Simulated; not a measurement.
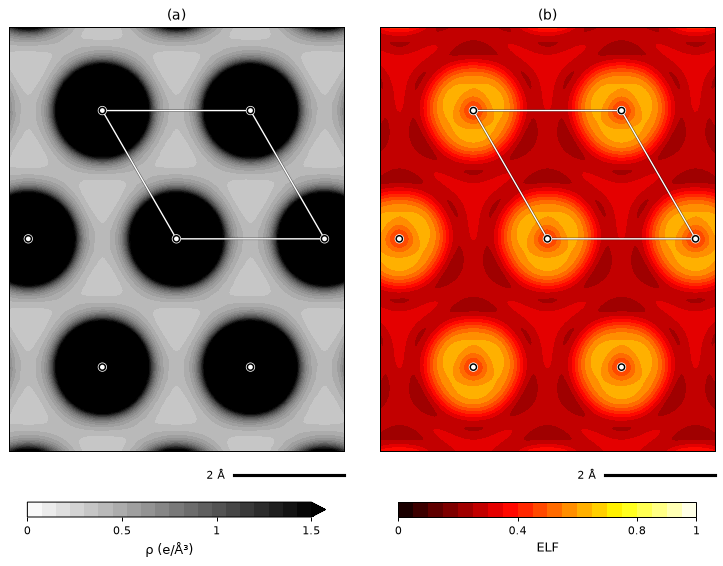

*Ru. (a) valence electron density; (b) ELF on the (001) plane of the conventional cell. Circles mark the nuclei in the plane (Ru).*

Space group P6₃/mmc; computed pressure about 30 GPa in this cell; computed without spin polarisation; PAW files of the earlier set (soft_1).

Computed with DFT PBEsol, scalar-relativistic, plane waves, PAW.

In a PAW calculation such maps are meaningful between the atoms, not at the nuclei.

```
CELL_PARAMETERS angstrom
2.68785 0.00000 0.00000
-1.34392 2.32774 0.00000
0.00000 0.00000 3.98554
ATOMIC_POSITIONS crystal
Ru 0.33333 0.66667 0.25000
Ru 0.66667 0.33333 0.75000
```

### Describe what can be read from this map.

The section cuts through Ru sites. Ru–Ru (2.69 Å): ρ is about 0.41 e/Å³ halfway; the ELF is about 0.30 at the midpoint: no localised pair shows between them. Between the atoms the lowest density in this plane is 0.31 e/Å³. The features right at Ru lie inside the PAW spheres, where the map follows smoothed inner orbitals and isn't to be read closely.

Run time: the PBEsol single point behind this (2 atoms in its input) needed 3.6 s of wall time on one thread of AMD EPYC 9R45 (Zen 5), with a peak memory of 0.45 GiB. Command: `dft run input.yaml --threads 1 --pin off --max-ram 2048MiB --backend cpu --events-out ev --progress --plain --runs-dir out`. The host was shared, and the program was a development build.
